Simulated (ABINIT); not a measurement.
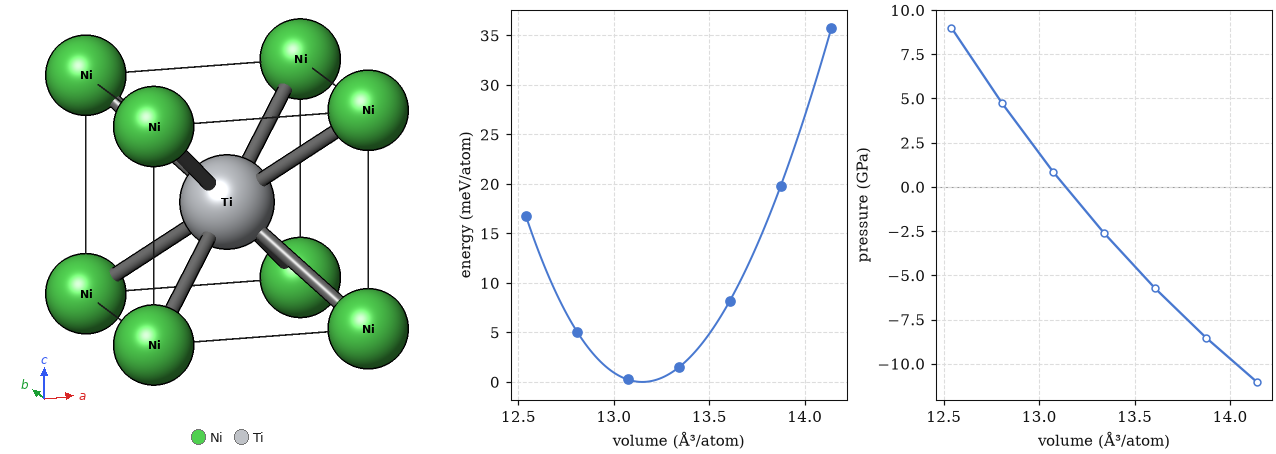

The figure shows the energy and pressure against volume for TiNi, space group Pm-3m (No. 221). The conventional cell is drawn beside the plot.

Cell as given: a = 2.988 Å, b = 2.988 Å, c = 2.988 Å, α = 90.00°, β = 90.00°, γ = 90.00°; 2 atoms.

Method: plane-wave DFT, collinear spins; energies at scaled volumes of the given cell, shape and fractions fixed, counted from the fit's minimum, third-order Birch-Murnaghan fit (ABINIT 10.8.3). Level: PBEsol, collinear spin.

- k mesh: 9×9×9
- occupations: Fermi–Dirac
- smearing width: 0.05 eV
- potentials: JTH PAW PBE v2.0
- wave cutoff: 1116 eV
- program settings: ecut fine grid 1714.32 eV

How stiff is the solid, and where is its volume at rest?

A third-order Birch–Murnaghan fit gives V0 = 13.15 Å³/atom, B0 = 175 GPa and B′ = 4.3.

Read off the course of the pressure.

It falls from 9.01 GPa at volume 12.54 Å³/atom to −11.03 GPa at 14.14 Å³/atom, and changes sign near 13.14 Å³/atom.

Keep in mind: pressures at fixed basis lie under the slope of the energies.

Time and hardware: the PBEsol equation of state behind this (2 atoms in its input) needed 15 min of wall time on one thread of Arm Neoverse V2. Command: `abinit run.abi > log 2>&1`. The host was shared with other jobs, which can slow a run.
